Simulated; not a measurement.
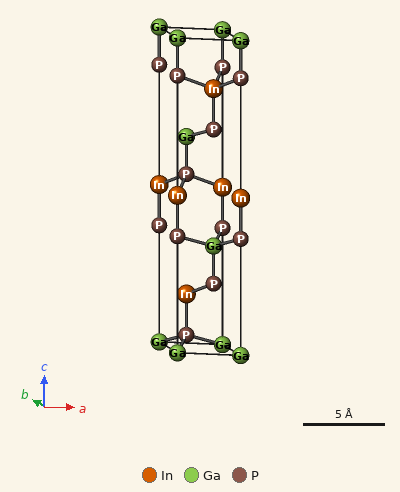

*The input geometry (ball-and-stick view of the cell 3 times as large as that of the calculation, set on its symmetry axes, seen slightly off an axis). An atom can appear more than once, as a periodic image.*

Near neighbours in the periodic cell (some may lie outside the picture): In has 4 P at 2.52 to 2.58 Å; Ga has 4 P at 2.38 to 2.45 Å; P has 1 Ga at 2.38 Å and 3 In at 2.52 Å; P has 3 Ga at 2.45 Å and 1 In at 2.58 Å.

## InGaP2: single-point calculation

The run: single-point calculation of InGaP2 (4 atoms in the cell). Method and program: DFT PBEsol, scalar-relativistic, plane waves, PAW, PAW set soft_1, no spin polarisation.

The structure derives from a Materials Project entry.

**Input file**
```yaml
crystal:
  lattice:
    - [2.0273717651, 1.1705036343, 6.6343427726]
    - [-2.0273717651, 1.1705036343, 6.6343427726]
    - [0.0, -2.3410072687, 6.6343427726]
  atoms:
    - { symbol: In, position: [0.500247, 0.500247, 0.500247] }
    - { symbol: Ga, position: [0.000219, 0.000219, 0.000219] }
    - { symbol: P, position: [0.119575, 0.119575, 0.119575] }
    - { symbol: P, position: [0.629958, 0.629958, 0.629958] }
basis:
  ecutwfc: 420
kpoints:
  mp_grid: { grid: [6, 6, 6] }
hamiltonian:
  xc: pbesol
  pseudopotentials: { kind: paw, paw: { folder: soft_1 } }
scf:
  occupations: { method: gaussian, width: 0.1 }
output:
  forces: true
  stress: true
  eigenvalues: true
```

Hardware: 2 threads of Arm Neoverse N1, 98 GiB of memory available, shared host.

Launch command:
```bash
dft run input.yaml --threads 2 --pin off --max-ram 4096MiB --backend cpu --events-out ev --progress --plain --runs-dir out
```

**The program's output**
```
Warning: [file] the record states the generating functional pbe (its physics header spells it `PBE`), which answers neither for hamiltonian.xc's functional nor for the pbesol family's — results may be inconsistent (PPs are generated against a specific XC)
Warning: [file] the record states the generating functional pbe (its physics header spells it `PBE`), which answers neither for hamiltonian.xc's functional nor for the pbesol family's — results may be inconsistent (PPs are generated against a specific XC)
Warning: [file] the record states the generating functional pbe (its physics header spells it `PBE`), which answers neither for hamiltonian.xc's functional nor for the pbesol family's — results may be inconsistent (PPs are generated against a specific XC)
basis.fft_grid_basis auto: the FFT boxes are laid along the combinations [[1, 0, -1], [0, 1, -1], [0, 0, 1]] of the cell's own vectors, 4.055, 4.055 and 7.035 Å long. The dense box has 30×30×48 points. Along the cell's own vectors, as sized, it would have 48×48×48, 2.56 times as many. Of the 6 symmetry operations that the crystal satisfies within crystal.symmetry.tolerance (time reversal apart; of a slab, those that keep its plane) the dense box along the cell's own vectors carries 6, and the one as laid loses 4 of those. basis.fft_grid_basis: typed keeps the cell's own vectors: state it where this run's energies or levels are differenced outside the engine with another run's, or held beside a run that keeps those vectors.
Engine: dft, aarch64-unknown-linux-gnu
Pseudopotentials: kind: paw
Pseudopotential: In, paw, valence charge 13, recommended cutoff 420 eV (normal), [file]
Pseudopotential: Ga, paw, valence charge 13, recommended cutoff 420 eV (normal), [file]
Pseudopotential: P, paw, valence charge 5, recommended cutoff 420 eV (normal), [file]
Functional definition: PBEsol
  exchange = pbesol_x
  correlation = pbesol_c
Crystal: 4 atoms, lattice volume = 94.462 Å³
Basis set: ecut = 420 eV, 1853 PW (Γ), FFT grids on a1−a3, a2−a3, a3, exchange–correlation on 60×60×96 points (8 copies of the dense FFT grid, shifted against one another)
Bands: 22, of which v1, the nominal top of the filled ones, is band 18 counted from 1 (17 counted from 0)
Symmetry: 6 space group operations
Space group: R3m (ITA 160), of the structure as read, at distance tolerance 4.6e-5 Å
k-points: 32 of 216 (time reversal used)
Non-local potential: In, projectors of the file, l = 0: 2, l = 1: 2, l = 2: 2, l = 3: 1
Non-local potential: Ga, projectors of the file, l = 0: 2, l = 1: 2, l = 2: 3, l = 3: 1
Non-local potential: P, projectors of the file, l = 0: 2, l = 1: 2, l = 2: 1
PAW form: soft (Blöchl's): semilocal exchange-correlation on the pseudo side does not see the compensation charge
PAW frozen core: In, regenerated for the run's functional, and the local potential with it (the file was generated under x = pbe(κ = 0.804, μ = 0.2195149727645171), c = pbe(β = 0.06672455060314922))
PAW frozen core: Ga, regenerated for the run's functional, and the local potential with it (the file was generated under x = pbe(κ = 0.804, μ = 0.2195149727645171), c = pbe(β = 0.06672455060314922))
PAW frozen core: P, regenerated for the run's functional, and the local potential with it (the file was generated under x = pbe(κ = 0.804, μ = 0.2195149727645171), c = pbe(β = 0.06672455060314922))
PAW one-centre angular grid: In, 590 points (default); XC on 64 Gauss nodes
PAW one-centre angular grid: Ga, 590 points (default); XC on 64 Gauss nodes
PAW one-centre angular grid: P, 110 points (default); XC on 64 Gauss nodes
Initial density: superposition of atomic densities (chi_scale 0.1, normalization cell, long waves kept (reshape's long-wave potential 0.02 eV rms))
Initial wavefunctions: pseudopotential atomic-orbital guess
Functional: x = pbesol(κ = 0.804, μ = 0.12345679012345678), c = pbesol(β = 0.046)
SCF iter   1: F=—  HF=-10750.161009 eV  |F-HF|=—  |Δ(HF+E_count)|=         —  Δρ=3.69e-2  dr2=1.35e0  ethr=3.10e-3  ⟨swp⟩=6.6  Hψ=3754  notcnv=0
preconditioner: auto → Resta (q_TF=auto, 2.323 Å⁻¹)  ε∞=4.0  [insulator: Δε(μ)=0.864 eV  Ē_g=13.152 eV  σ=0.100 eV  W_gap=1.00  n_scr=22 (ndim 8)  ℏωp=22.9 eV  f_vac=0.000  D(μ)=0.00/eV (n_scr^D=0)  ε∞_Penn≈4.0]
SCF iter   2: F=—  HF=-10749.858932 eV  |F-HF|=—  |Δ(HF+E_count)|=   3.02e-1  Δρ=2.08e-2  dr2=3.29e-1  ethr=3.10e-3  ⟨swp⟩=2.5  Hψ=1168  notcnv=0
SCF iter   3: F=—  HF=-10749.807030 eV  |F-HF|=—  |Δ(HF+E_count)|=   5.19e-2  Δρ=4.37e-3  dr2=2.00e-2  ethr=9.13e-4  ⟨swp⟩=2.0  Hψ=1408  notcnv=0
SCF iter   4: F=—  HF=-10749.799211 eV  |F-HF|=—  |Δ(HF+E_count)|=   7.82e-3  Δρ=2.05e-3  dr2=4.95e-3  ethr=5.55e-5  ⟨swp⟩=2.0  Hψ=1397  notcnv=0
SCF iter   5: F=—  HF=-10749.798243 eV  |F-HF|=—  |Δ(HF+E_count)|=   9.68e-4  Δρ=7.31e-4  dr2=7.00e-4  ethr=1.38e-5  ⟨swp⟩=2.0  Hψ=1244  notcnv=0
SCF iter   6: F=—  HF=-10749.798834 eV  |F-HF|=—  |Δ(HF+E_count)|=   5.92e-4  Δρ=2.14e-4  dr2=4.65e-5  ethr=1.94e-6  ⟨swp⟩=2.1  Hψ=980  notcnv=0
SCF iter   7: F=—  HF=-10749.798865 eV  |F-HF|=—  |Δ(HF+E_count)|=   3.05e-5  Δρ=3.51e-5  dr2=9.35e-7  ethr=1.29e-7  ⟨swp⟩=2.0  Hψ=1089  notcnv=0
SCF iter   8: F=—  HF=-10749.798867 eV  |F-HF|=—  |Δ(HF+E_count)|=   2.48e-6  Δρ=9.84e-6  dr2=1.07e-7  ethr=2.78e-10  ⟨swp⟩=9.2  Hψ=4068  notcnv=0
SCF iter   9: F=-10749.798867 eV  HF=-10749.798867 eV  |F-HF|=4.87e-9  |Δ(HF+E_count)|=   1.16e-7  Δρ=3.81e-6  dr2=1.94e-8  ethr=2.78e-10  ⟨swp⟩=5.6  Hψ=2815  notcnv=0
SCF 1 converged in 9 iterations: F = -10749.798867 eV  dr2 = 1.94e-8
  greatest PAW one-centre occupation: 0.994 electrons in one spin orbital (limit 2), on the Ga atom at site 1 (counted from 0), in its partial waves of l = 2
```

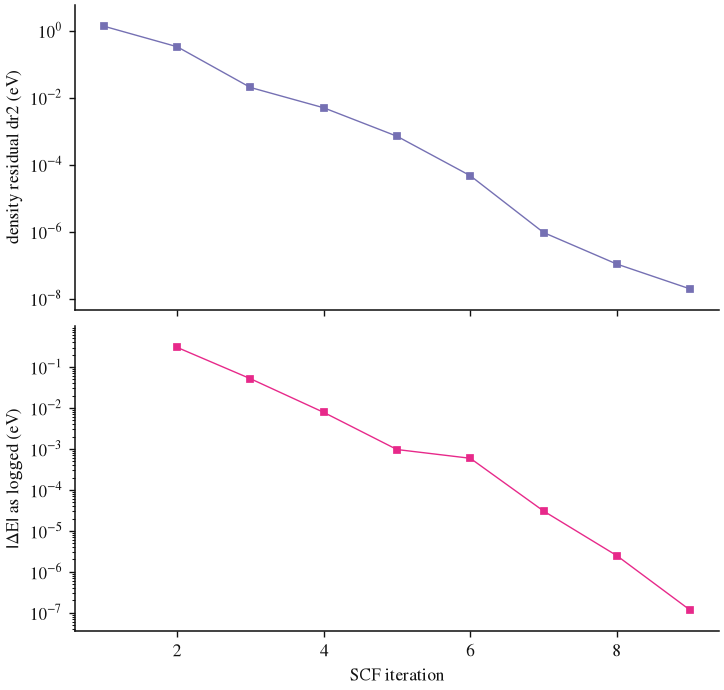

*Convergence of the self-consistent field: density residual dr2 and size of the energy change against the SCF iteration.*

The residual falls at every step.

```
SCF converged after 9 iterations
Free energy (F): -10749.798867 eV
Harris-Foulkes:  -10749.798867 eV  (|F-HF|=4.87e-9)
Internal energy: -10749.798865 eV  (E = F + TS)
E sigma→0 (E₀):  -10749.798866 eV
Entropy (-TS):   -0.000002 eV (-0.001 meV/atom)
Fermi energy:    6.804488 eV
--- Per-component energies (eV) ---
  E_band       = -128.146299
  E_kinetic    = 465.748639
  E_local      = -3074.885770  (includes V_loc(G=0)·N_el)
  E_nonlocal   = 301.445007
  E_hartree    = 1573.340100
  E_xc         = -347.190089
  E_vxc        = -265.752527  (∫ρ·V_xc dr)
  E_paw        = -7177.527844  (= ΣΔE_a)
  E_vpaw       = -701.382891  (= ΣTr[D̂ρ^β])
  E_aug_tail   = -0.000068  (compensation charges beyond the density's cutoff)
  E_ewald      = -2491.919914
  E_core_change = 1.191075  (= ΣΔE_core)
  E_smearing   = -0.000002  (= −TS)
  E_closure    = 0.000000  (closes the sum)
  Σ components = -10749.798867   (vs F -10749.798867, Δ=0.00e0)
--- Forces (eV/Å), atoms counted from 1 ---
  atom   1  In     0.00000000    -0.00000000     0.03674540
  atom   2  Ga     0.00000000    -0.00000000     0.01015556
  atom   3  P      0.00000000    -0.00000000     0.00606951
  atom   4  P     -0.00000000     0.00000000    -0.05296926
  max |Σ_I F_I| component: 1.21e-6 eV/Å
--- Stress (GPa, compression-positive) ---
       -2.564044      -0.000000       0.000000
        0.000000      -2.564044       0.000000
        0.000000       0.000000      -2.655971
  P = ⅓ Tr σ = -2.5947 GPa (-25.947 kbar)
--- Band table (eV; the first three rows and the last of 32) ---
  k-point 0: bands = ["-8.1428", "-8.0839", "-8.0839", "-8.0262", "-8.0262", "-7.6213", "-7.5646", "-7.5646", "-7.4224", "-7.4224", "-5.2620", "-3.4509", "0.4276", "5.3899", "5.3899", "6.3757", "6.5589", "6.5589", "7.0364", "8.0643", "10.3048", "10.3048"]
  k-point 1: bands = ["-8.1403", "-8.0917", "-8.0776", "-8.0290", "-8.0253", "-7.6359", "-7.5625", "-7.5476", "-7.4321", "-7.4200", "-4.9699", "-3.2632", "0.5858", "3.8396", "4.6541", "5.0850", "5.9945", "6.0372", "8.4597", "9.1605", "9.9903", "10.8448"]
  k-point 2: bands = ["-8.1403", "-8.1028", "-8.0665", "-8.0342", "-8.0218", "-7.6845", "-7.5375", "-7.5198", "-7.4479", "-7.4083", "-4.1757", "-2.9012", "0.6189", "2.3591", "2.9464", "4.6169", "4.8688", "5.2682", "8.6118", "9.4285", "10.1922", "11.7343"]
  k-point 31: bands = ["-8.1408", "-8.0832", "-8.0832", "-8.0257", "-8.0257", "-7.6270", "-7.5657", "-7.5657", "-7.4228", "-7.4228", "-4.7138", "-4.4058", "2.6541", "2.9952", "5.6042", "5.6042", "6.1789", "6.1789", "7.6235", "8.7825", "10.7804", "10.7804"]
```

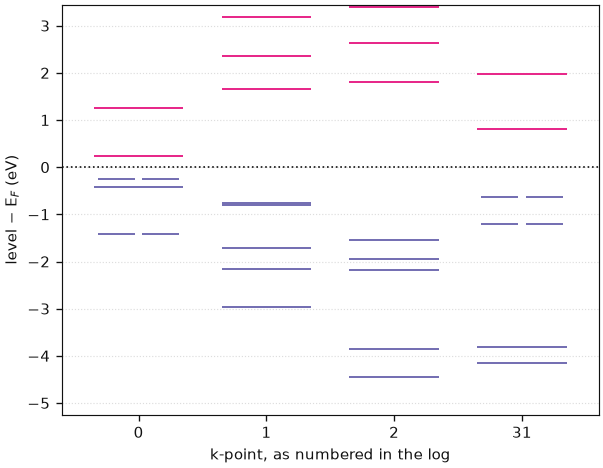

*Kohn–Sham levels near the Fermi level (dotted) at the few k-points that the log prints; levels within 0.02 eV of each other stand side by side.*

Among these points the highest filled and lowest empty levels are 0.48 eV apart, which is the gap on the mesh.

**Summary**

- outcome: converged
- space group (tolerance 0.01 Å): R3m (160)
- electrons treated: 36
- free energy: −10749.7989 eV
- Fermi energy: 6.804 eV
- gap on the k-point mesh: 0.48 eV
- pressure: −2.59 GPa
- largest force (length of the vector): 0.053 eV/Å
- wall time: 7.1 s (CPU time 14 s)
- peak memory: 0.35 GiB

**Remarks**

The program warns: the PAW datasets were made with another functional.
